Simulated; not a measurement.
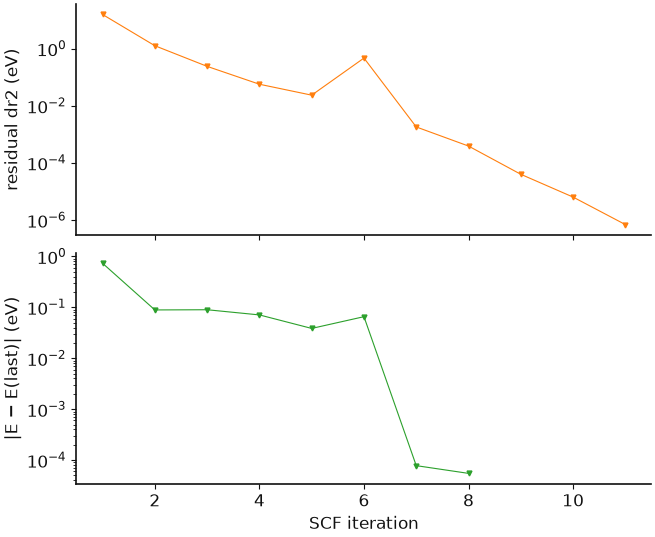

The plot shows the SCF iterations of a calculation: density residual dr2, distance of the Harris–Foulkes energy from its last value. Energy differences below 3 × 10⁻⁶ eV aren't drawn.

Program: an electronic-structure code.

```
crystal:
  lattice:
    - [1.4952076013, 0.8632585111, 6.1476757222]
    - [-1.4952076013, 0.8632585111, 6.1476757222]
    - [0.0, -1.7265170222, 6.1476757222]
  atoms:
    - { symbol: Cr, position: [0.5, 0.5, 0.5], spin: 2.59, spin_axis: [1.0, 0.0, 0.0] }
    - { symbol: Ag, position: [0.0, 0.0, 0.0] }
    - { symbol: O, position: [0.1140273, 0.1140273, 0.1140273] }
    - { symbol: O, position: [0.8859727, 0.8859727, 0.8859727] }
basis:
  ecutwfc: 420
  ecutrho_ratio: 4
kpoints:
  mp_grid: { grid: [14, 14, 14] }
hamiltonian:
  xc: lda
scf:
  occupations: { method: gaussian, width: 0.05 }
output:
  forces: true
  stress: false
  eigenvalues: true
  populations: true
magnetization:
  noncollinear: true
  spin_orbit: false
  spin_spiral: { q: [0.82018809, 0.17981191, 0.5] }
```

Run as:
```bash
dft run input.yaml --threads 4 --pin off --max-ram 9216MiB --backend cpu --events-out ev --progress --plain --runs-dir out
```

How did this run end?

It did not finish: the time limit cut it off after 11 iterations. The residual is still falling at the last step (down to 7 × 10⁻⁷). The program keeps the magnetisation out of the quasi-Newton mixer until iteration 4 and then restarts the mixer with it.

Read the residual at the first and at the last step drawn.

It starts near 20 and ends near 7 × 10⁻⁷ eV.

The LDA single point behind this (4 atoms in its input) was stopped at its time limit after 6.9 min of wall time on 4 threads of Arm Neoverse V1, with a peak memory of 4.9 GiB. The host was shared with other jobs. The program was a development build.
